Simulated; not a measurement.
ZrO2 (Fm-3m): least direct gap against volume

The cell of ZrO2 (Fm-3m) is scaled evenly and the response computed anew at each volume, on one mesh. The atoms keep their fractional positions.

Cell: a, b, c = 3.585, 3.585, 3.585 Å (primitive vectors), 3 atoms.

Method: PBE, independent particles, k-mesh 8×8×8 with interpolation inside its cells, Gaussian parameter 0.1 eV.

Launch of the response step: `dft run input.yaml --threads 4 --pin off --max-ram 8192MiB --backend cpu --events-out ev --progress --plain --runs-dir out`. The series took 22 s in all, on 4 threads of Intel(R) Xeon(R) Platinum 8375C CPU @ 2.90GHz (Ice Lake), with other jobs on the host.

```
V/V₀  V (Å³, primitive cell)  least direct gap (eV)
0.94                   30.63                  4.071
0.96                   31.28                  3.993
0.98                   31.93                  3.918
1.00                   32.58                  3.844
1.02                   33.23                  3.773
1.04                   33.88                      ?
1.06                   34.54                  3.637
```

For small changes the quantity should be close to linear in ln V.

Working, on the rows shown:

| x = ln(V/V₀) | y = least direct gap |
| --- | --- |
| -0.0618754 | 4.071 |
| -0.040822 | 3.993 |
| -0.0202027 | 3.918 |
| 0 | 3.844 |
| 0.0198026 | 3.773 |
| 0.0582689 | 3.637 |

Means: x̄ = -0.0074714, ȳ = 3.8727. Σ(x − x̄)(y − ȳ) = -0.03381, Σ(x − x̄)² = 0.009356. Slope = -0.03381 / 0.009356 = -3.613; intercept = ȳ − slope · x̄ = 3.8457. The line misses the rows shown by at most 0.0019 eV.

Task: What does the fit predict for the withheld row, and how well does it do?

Result: At x = 0.039221 the line gives y = 3.7039 eV. The run gave 3.703 eV, so the interpolation is off by 0.00095 eV, 0.2 % of the range in the table.

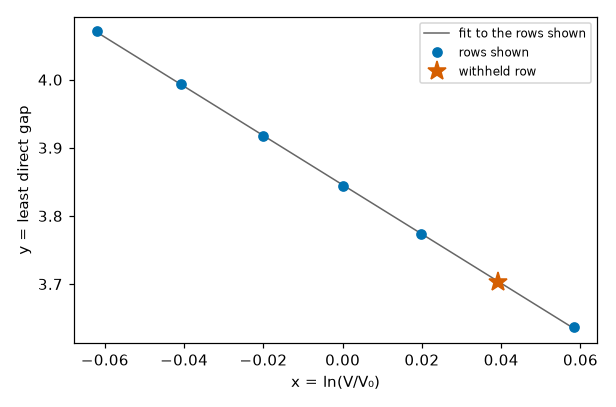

Between the rows on either side of x = 0 the slope is (3.773 − 3.918) / (0.019803 − (-0.020203)) = -3.625. That is a volume deformation potential of -3.6 eV: the least direct gap on this mesh widens by 36 meV for each per cent of compression. The cell comes from an older database entry, whose edges can be off by a per cent or so. PBE gaps are as a rule too small. Spin-orbit coupling is left out.

[Logs are printed without paths, hosts, clocks, repeated set-up lines and the standing remarks that a program may print on its own settings, such as how far it seeks lower states.]
